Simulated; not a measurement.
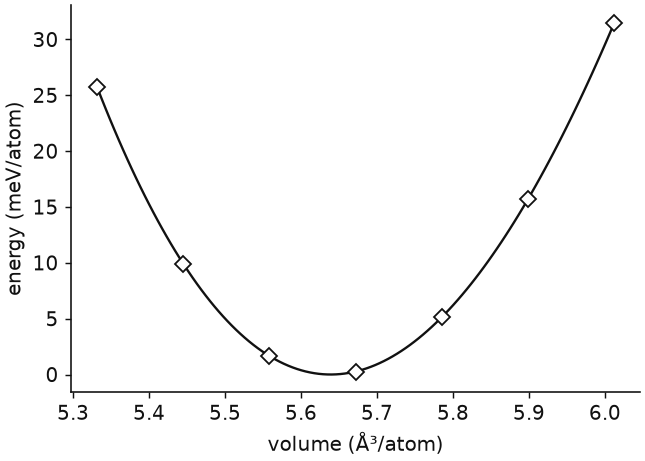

The figure shows the energy against volume for C, space group Fd-3m (No. 227).

Cell as given: a = 2.522 Å, b = 2.522 Å, c = 2.522 Å, α = 60.00°, β = 60.00°, γ = 60.00°; 2 atoms.

Method: all-electron LAPW DFT, no spin polarisation; energies at scaled volumes of the given cell, shape and fractions fixed, counted from the fit's minimum, third-order Birch-Murnaghan fit. Level: r2SCAN.

k mesh 13×13×13; occupations Fermi–Dirac; smearing width 0.05 eV; potentials all electron LAPW, scalar relativistic; program settings basis error eV/atom 0.001.

### How stiff is the solid, and where is its volume at rest?

A third-order Birch–Murnaghan fit gives V0 = 5.64 Å³/atom, B0 = 451 GPa and B′ = 3.7.

Run time: a run of the r2SCAN equation of state behind this (2 atoms in its input) took 44 s (wall time) on one thread of Arm Neoverse V1. The host was shared with other jobs. The program was a development build.
